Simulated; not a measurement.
**WH+ (singlet): wave-function methods side by side at distance W1–H2 = 3.648 Å, def2-SVP**

Aim: climb from Hartree-Fock through coupled cluster and multireference methods for WH+ (singlet) at one geometry and basis, and see what each rung misses.

Program: an electronic-structure code, Gaussian basis. Level of theory: def2-SVP, core rule «outside noble gas», up to 4 orbitals frozen. These are calculated values, not measurements.

To be run: UHF; CCSD(T) on RHF; CCSD(T) on UHF; CISD; CCSDT(Q) on RHF; CASSCF and MRCISD+Q, 2 electrons in 2 orbitals; CASSCF and NEVPT2, 2 electrons in 2 orbitals; CASSCF and MRCISD+Q, 6 electrons in 7 orbitals; CASSCF and NEVPT2, 6 electrons in 7 orbitals.

32 further runs of the same task are left out: 8 for a known fault of the program, 21 that didn't finish, 3 set aside as unsound or not needed.

### 1 The system

The geometry derives from a PBE0/def2-TZVP stationary point (not a proven minimum). One bond is set to the value named and the two fragments are kept rigid. No spin-orbit coupling is included. Elements past krypton take def2 core potentials.

2 atoms, charge 1, spin multiplicity 1.

Atoms are counted from 1 here; the program's logs count them from 0.

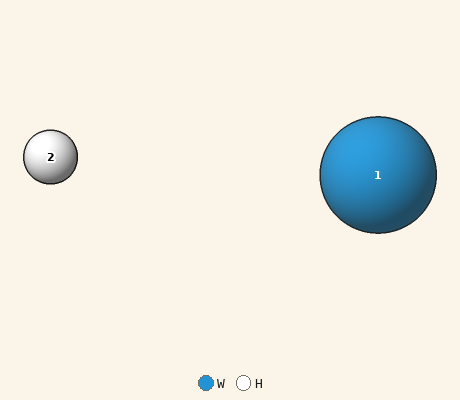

The geometry (tungsten blue, hydrogen white); atoms are numbered from 1 in the order of the file.

In the tables R marks a restricted determinant and U an unrestricted one; 'pair' is the active space of 2 electrons in 2 orbitals; 'valence' is the active space of 6 electrons in 7 orbitals; energies count from the table's Hartree-Fock row.

### 2 UHF

Contents of in.yaml:

```yaml
crystal:
  periodic: [false, false, false]
  atoms:
    - {symbol: W, position_ang: [0.000000, 0.000000, 0.000000]}
    - {symbol: H, position_ang: [0.000000, 0.000000, 3.648000]}
basis:
  gaussian: {orbitals: def2-SVP}
total_charge: 1
magnetization: {spin_polarized: true, initial_magnetization: 0}
hamiltonian: {xc: hf}
output: {orbitals: {seedname: orbitals}}
```

The run is started by

```console
> dft run in.yaml --threads 1 --pin off --events-out ev --progress --plain --max-ram 2393MiB
```

What it wrote (excerpt; [...] marks lines left out):

```text
Functional definition: HF
  name "HF"
  cite "Fock, Z. Phys. 61, 126 (1930) doi:10.1007/BF01340294"
  parent pbe
[...]
368 factors; integrals over basis functions are off by at most 5.3e-4 eV
[...]
mean field -1809.73751023 eV, -66.5066268168 hartree, gradient 5.0e-6 eV, S^2 2.964543; 28 other end points of the search recorded, 0 dependent functions left out
reference -1809.73751023 eV, -66.5066268168 hartree; 7, 7 occupied and 30, 30 virtual orbitals, 368 factors
Total energy: -1809.73751023 eV, -66.5066268168 hartree
```

Wall time 7.5 s (1 thread of Arm Neoverse V1, shared host).

From the report: ⟨S²⟩ of the determinant 2.965 (pure singlet: 0.00). The determinant is far from a pure spin state, so its energy mixes those of several spin states (harmless only where they are near-degenerate, as at dissociation).

The unrestricted solution breaks the spin symmetry, so the restricted determinant is unstable here.

### 3 CCSD(T) on RHF

in.yaml, as its differences from that of step 2:

```diff
@@ -8,4 +8,3 @@
 total_charge: 1
-magnetization: {spin_polarized: true, initial_magnetization: 0}
-hamiltonian: {xc: hf}
-output: {orbitals: {seedname: orbitals}}
+magnetization: {spin_polarized: false}
+correlation: {method: ccsd_t, electrons: outside_noble_gas}
```

Launched as before.

What it wrote (excerpt; [...] marks lines left out):

```text
Functional definition: HF
  name "HF"
  cite "Fock, Z. Phys. 61, 126 (1930) doi:10.1007/BF01340294"
  parent pbe
[...]
368 factors; integrals over basis functions are off by at most 5.3e-4 eV
[...]
mean field -1805.14288196 eV, -66.3377773421 hartree, gradient 4.3e-10 eV, S^2 0.000000; 28 other end points of the search recorded, 0 dependent functions left out; unrestricted orbitals would lower it
[...]
determinant -1805.14288196 eV, -66.3377773421 hartree, with singles and doubles -1809.54817351 eV, -66.4996688207 hartree
determinant -1805.14232725 eV, -66.3377569568 hartree, with singles and doubles -1809.55224603 eV, -66.4998184831 hartree
determinant -1805.13756763 eV, -66.3375820442 hartree, with singles and doubles -1809.56165862 eV, -66.5001643893 hartree
determinant -1804.38884962 eV, -66.3100671650 hartree, with singles and doubles -1808.65637230 eV, -66.4668957307 hartree
determinant -1804.15144234 eV, -66.3013426082 hartree, with singles and doubles -1808.46615401 eV, -66.4599053373 hartree
[...]
determinant -1805.14232725 eV, -66.3377569568 hartree, with singles and doubles -1809.55165955 eV, -66.4997969301 hartree
determinant -1805.13756763 eV, -66.3375820442 hartree, with singles and doubles -1809.57313693 eV, -66.5005862093 hartree
[...]
unrestricted determinant -1809.73750991 eV, -66.5066268050 hartree, S^2 2.9645
4 core orbitals not correlated: weight in the atoms' cores, before any rotation towards them, 1.000 or more for the frozen orbitals, at most 0.000 for the correlated occupied ones
reference -1805.14288196 eV, -66.3377773421 hartree; 3, 3 occupied and 30, 30 virtual orbitals, 368 factors
second order -2.87661378 eV of doubles, -0.00000000 eV of singles
cycle   1  -2.87665423 eV  change   -7.7e-1 eV  update   1.5e-1
[...]
cycle  36  -4.40460614 eV  change    1.5e-6 eV  update   8.9e-7
perturbative correction -0.40054531 eV, -0.0147197686 hartree
WARN: these amplitudes may be one of several solutions (largest doubles amplitude 0.66, level shift 4.33 eV)
WARN: in the space of 8 natural orbitals, full CI finds another state of this spin 0.697 eV below this run's state, or below the method's energy where it doesn't find this run's state
Total energy: -1809.94803341 eV, -66.5143634009 hartree
```

Wall time 16 s (1 thread of Arm Neoverse V1, shared host).

From the report: correlation -4.8052 eV; T1 0.057; largest double amplitude 0.66. The report flags that the cluster equations may have other roots.

### 4 CCSD(T) on UHF

in.yaml, as its differences from that of step 3:

```diff
@@ -8,3 +8,3 @@
 total_charge: 1
-magnetization: {spin_polarized: false}
+magnetization: {spin_polarized: true, initial_magnetization: 0}
 correlation: {method: ccsd_t, electrons: outside_noble_gas}
```

Launched as before.

What it wrote (excerpt; [...] marks lines left out):

```text
Functional definition: HF
  name "HF"
  cite "Fock, Z. Phys. 61, 126 (1930) doi:10.1007/BF01340294"
  parent pbe
[...]
368 factors; integrals over basis functions are off by at most 5.3e-4 eV
[...]
mean field -1809.73751023 eV, -66.5066268168 hartree, gradient 7.2e-10 eV, S^2 2.964543; 61 other end points of the search recorded, 0 dependent functions left out
determinant -1809.73751023 eV, -66.5066268168 hartree, with singles and doubles -1811.80878569 eV, -66.5827447858 hartree
determinant -1809.73408936 eV, -66.5065011021 hartree, with singles and doubles -1811.71479504 eV, -66.5792906932 hartree
determinant -1809.71931091 eV, -66.5059580040 hartree, with singles and doubles -1811.74446165 eV, -66.5803809210 hartree
determinant -1809.71551167 eV, -66.5058183847 hartree, with singles and doubles -1811.73487770 eV, -66.5800287177 hartree
[...]
determinant -1808.76876566 eV, -66.4710261104 hartree, with singles and doubles -1811.07143233 eV, -66.5556475499 hartree
determinant -1805.69667195 eV, -66.3581287490 hartree, with singles and doubles -1811.05533004 eV, -66.5550558017 hartree
determinant -1808.32047909 eV, -66.4545518829 hartree, with singles and doubles -1810.20477048 eV, -66.5237983142 hartree
4 core orbitals not correlated: weight in the atoms' cores, before any rotation towards them, 0.999 or more for the frozen orbitals, at most 0.000 for the correlated occupied ones
reference -1809.73751023 eV, -66.5066268168 hartree; 3, 3 occupied and 30, 30 virtual orbitals, 368 factors
second order -1.18134501 eV of doubles, -0.00000000 eV of singles
cycle   1  -1.41071787 eV  change   -2.3e-1 eV  update   5.4e-2
[...]
cycle 140  -3.23854447 eV  change    1.1e-6 eV  update   1.8e-6
perturbative correction -2.02562986 eV, -0.0744405242 hartree
WARN: the results are in doubt because among natural orbitals the method converges to other amplitudes
Total energy: -1815.00168455 eV, -66.7000816551 hartree
In doubt: among natural orbitals the method converges to other amplitudes
```

Wall time 42 s (1 thread of Arm Neoverse V1, shared host).

From the report: ⟨S²⟩ of the determinant 2.965 (pure singlet: 0.00); correlation -5.2642 eV; T1 0.081; largest double amplitude 0.80. The determinant is far from a pure spin state, so its energy mixes those of several spin states (harmless only where they are near-degenerate, as at dissociation). The program marks this result as in doubt; its last lines say why.

### 5 CISD

in.yaml, as its differences from that of step 4:

```diff
@@ -8,3 +8,2 @@
 total_charge: 1
-magnetization: {spin_polarized: true, initial_magnetization: 0}
-correlation: {method: ccsd_t, electrons: outside_noble_gas}
+correlation: {active_space: {ras: {orbitals: [3, 0, 30], electrons: 6, max_holes: 2, max_particles: 2}, fixed_orbitals: true}}
```

The command is unchanged.

What it wrote (excerpt; [...] marks lines left out):

```text
Functional definition: HF
  name "HF"
  cite "Fock, Z. Phys. 61, 126 (1930) doi:10.1007/BF01340294"
  parent pbe
[...]
368 factors; integrals over basis functions are off by at most 5.3e-4 eV
[...]
mean field -1805.14288196 eV, -66.3377773421 hartree, gradient 4.3e-10 eV, S^2 0.000000; 18 other end points of the search recorded, 0 dependent functions left out
reference -1805.14288196 eV, -66.3377773421 hartree; 7, 7 occupied and 30, 30 virtual orbitals, 368 factors
state -1809.06688323 eV, -66.4819817290 hartree
Total energy: -1809.06688323 eV, -66.4819817290 hartree
```

Wall time 2.4 s (1 thread of Arm Neoverse V1, shared host).

From the report: 5,473 determinants.

### 6 CCSDT(Q) on RHF

in.yaml, as its differences from that of step 5:

```diff
@@ -8,2 +8,3 @@
 total_charge: 1
-correlation: {active_space: {ras: {orbitals: [3, 0, 30], electrons: 6, max_holes: 2, max_particles: 2}, fixed_orbitals: true}}
+magnetization: {spin_polarized: false}
+correlation: {method: ccsdt_q, electrons: outside_noble_gas}
```

Same command.

What it wrote:

```text
Functional definition: HF
  name "HF"
  cite "Fock, Z. Phys. 61, 126 (1930) doi:10.1007/BF01340294"
  parent pbe
  exchange = exact_x
  correlation = 0
634 factors; integrals over basis functions are off by at most 2.0e-7 eV
mean field evaluation 1: about -1800.1010 eV, gradient 1.8e1 eV
mean field evaluation 2: about -1800.1025 eV, gradient 1.8e1 eV
mean field evaluation 4: about -1803.1066 eV, gradient 4.9e0 eV
mean field evaluation 8: about -1804.6388 eV, gradient 2.0e0 eV
mean field evaluation 16: about -1805.1422 eV, gradient 1.2e-1 eV
mean field evaluation 32: about -1805.1426 eV, gradient 1.3e-2 eV
mean field evaluation 64: about -1798.5937 eV, gradient 2.9e1 eV
mean field evaluation 96: about -1805.1404 eV, gradient 2.3e-1 eV
mean field evaluation 128: about -1805.0983 eV, gradient 2.0e0 eV
mean field evaluation 160: about -1805.1422 eV, gradient 6.9e-2 eV
mean field evaluation 192: about -1804.5850 eV, gradient 1.4e0 eV
mean field evaluation 224: about -1805.1429 eV, gradient 5.4e-2 eV
mean field evaluation 256: about -1805.1440 eV, gradient 4.5e-2 eV
mean field evaluation 288: about -1805.1429 eV, gradient 3.9e-4 eV
mean field evaluation 320: about -1805.1416 eV, gradient 3.3e-1 eV
mean field evaluation 352: about -1805.1425 eV, gradient 1.5e-1 eV
mean field evaluation 384: about -1805.1423 eV, gradient 2.9e-4 eV
mean field evaluation 416: about -1805.0389 eV, gradient 6.3e0 eV
mean field evaluation 448: about -1802.1329 eV, gradient 6.8e0 eV
mean field evaluation 480: about -1805.1375 eV, gradient 5.6e-2 eV
mean field evaluation 512: about -1804.9601 eV, gradient 1.4e0 eV
mean field evaluation 544: about -1805.1400 eV, gradient 1.9e-1 eV
mean field evaluation 576: about -1805.1382 eV, gradient 3.5e-3 eV
mean field evaluation 608: about -1805.1427 eV, gradient 1.5e-2 eV
mean field evaluation 640: about -1803.6856 eV, gradient 2.7e0 eV
mean field evaluation 672: about -1803.0086 eV, gradient 4.0e-2 eV
mean field evaluation 704: about -1803.0175 eV, gradient 2.1e0 eV
mean field evaluation 736: about -1805.1376 eV, gradient 2.6e-3 eV
mean field evaluation 768: about -1802.8131 eV, gradient 5.7e0 eV
mean field evaluation 800: about -1797.4644 eV, gradient 1.6e-2 eV
mean field evaluation 832: about -1796.9684 eV, gradient 1.2e0 eV
mean field evaluation 864: about -1800.7238 eV, gradient 3.3e0 eV
mean field evaluation 896: about -1802.0028 eV, gradient 7.5e0 eV
mean field evaluation 928: about -1803.4764 eV, gradient 3.4e0 eV
mean field evaluation 960: about -1800.8241 eV, gradient 1.2e1 eV
mean field evaluation 992: about -1798.6518 eV, gradient 4.3e-3 eV
mean field evaluation 1024: about -1805.1423 eV, gradient 2.0e-2 eV
mean field evaluation 1056: about -1805.1376 eV, gradient 9.9e-4 eV
mean field evaluation 1088: about -1802.9842 eV, gradient 8.1e-1 eV
mean field evaluation 1120: about -1803.3687 eV, gradient 2.5e0 eV
mean field evaluation 1152: about -1802.3303 eV, gradient 2.6e-3 eV
mean field evaluation 1184: about -1802.1733 eV, gradient 6.8e-1 eV
mean field evaluation 1216: about -1802.1530 eV, gradient 4.5e-1 eV
mean field evaluation 1248: about -1802.1741 eV, gradient 4.8e-1 eV
mean field evaluation 1280: about -1801.1412 eV, gradient 4.9e0 eV
mean field evaluation 1312: about -1804.1512 eV, gradient 1.2e-1 eV
mean field evaluation 1344: about -1804.3881 eV, gradient 1.3e-1 eV
mean field evaluation 1376: about -1799.9706 eV, gradient 6.6e0 eV
mean field evaluation 1408: about -1803.0304 eV, gradient 5.6e-2 eV
mean field evaluation 1440: about -1802.1979 eV, gradient 1.1e0 eV
mean field evaluation 1472: about -1802.1747 eV, gradient 3.9e-1 eV
mean field evaluation 1504: about -1802.1696 eV, gradient 4.2e-1 eV
mean field evaluation 1536: about -1805.1433 eV, gradient 3.2e-1 eV
mean field evaluation 1568: about -1805.1468 eV, gradient 8.9e-2 eV
mean field evaluation 1600: about -1805.1375 eV, gradient 4.1e-2 eV
mean field evaluation 1632: about -1801.8935 eV, gradient 9.7e-1 eV
mean field evaluation 1664: about -1802.7418 eV, gradient 2.0e0 eV
mean field evaluation 1696: about -1802.3303 eV, gradient 8.1e-4 eV
mean field evaluation 1728: about -1802.1803 eV, gradient 1.1e0 eV
mean field evaluation 1760: about -1802.1719 eV, gradient 3.3e-1 eV
mean field evaluation 1792: about -1802.2573 eV, gradient 7.5e-1 eV
mean field evaluation 1824: about -1802.1482 eV, gradient 2.1e-1 eV
mean field evaluation 1856: about -1802.1913 eV, gradient 6.0e-1 eV
mean field evaluation 1888: about -1802.1473 eV, gradient 8.1e-1 eV
mean field evaluation 1920: about -1802.1385 eV, gradient 4.3e-1 eV
mean field evaluation 1952: about -1801.8510 eV, gradient 8.1e-4 eV
mean field -1805.14288224 eV, -66.3377773526 hartree, gradient 4.4e-10 eV, S^2 0.000000; 28 other end points of the search recorded, 0 dependent functions left out; unrestricted orbitals would lower it
[... 47 lines left out ...]
determinant -1805.14288224 eV, -66.3377773526 hartree, with singles and doubles -1809.54820996 eV, -66.4996701602 hartree
determinant -1805.14232654 eV, -66.3377569308 hartree, with singles and doubles -1809.55228028 eV, -66.4998197416 hartree
determinant -1805.13756361 eV, -66.3375818963 hartree, with singles and doubles -1809.56167555 eV, -66.5001650114 hartree
determinant -1804.38884860 eV, -66.3100671274 hartree, with singles and doubles -1808.65637777 eV, -66.4668959317 hartree
determinant -1804.15145250 eV, -66.3013429816 hartree, with singles and doubles -1808.46617531 eV, -66.4599061202 hartree
determinant -1803.03048475 eV, -66.2601481765 hartree, with singles and doubles -1808.27507050 eV, -66.4528831479 hartree
determinant -1803.01247524 eV, -66.2594863394 hartree, with singles and doubles -1808.28353307 eV, -66.4531941416 hartree
determinant -1803.00875842 eV, -66.2593497487 hartree, with singles and doubles -1808.26323496 eV, -66.4524481999 hartree
determinant -1802.52673016 eV, -66.2416355367 hartree, with singles and doubles -1807.45206165 eV, -66.4226381307 hartree
determinant -1802.33034241 eV, -66.2344184203 hartree, with singles and doubles -1807.77926026 eV, -66.4346624579 hartree
determinant -1801.85103562 eV, -66.2168042207 hartree, with singles and doubles -1806.89929771 eV, -66.4023244306 hartree
determinant -1805.14288224 eV, -66.3377773526 hartree, with singles and doubles -1809.54751071 eV, -66.4996444633 hartree
determinant -1805.14232654 eV, -66.3377569308 hartree, with singles and doubles -1809.55168373 eV, -66.4997978190 hartree
determinant -1805.13756361 eV, -66.3375818963 hartree, with singles and doubles -1809.57314218 eV, -66.5005864024 hartree
unrestricted determinant -1809.73751656 eV, -66.5066270494 hartree, S^2 2.9645
4 core orbitals not correlated: weight in the atoms' cores, before any rotation towards them, 1.000 or more for the frozen orbitals, at most 0.000 for the correlated occupied ones
[... 1 line left out ...]
second order -2.87666704 eV of doubles, -0.00000000 eV of singles
[... 299 lines left out ...]
the amplitudes didn't converge, or were refused; trying again from the screening CCSD amplitudes
[... 299 lines left out ...]
Error: not converged in 300 cycles: update norm 1.868e-3, energy change -1.243e-3 eV, smallest ratio of the change in the update to the step in singles and doubles: 2.6e-4
```

Run time: 55 s. Hardware: 1 thread of Arm Neoverse V1, shared host.

The run did not converge; it gives no energy for the table.

[end of part 1 of 2]
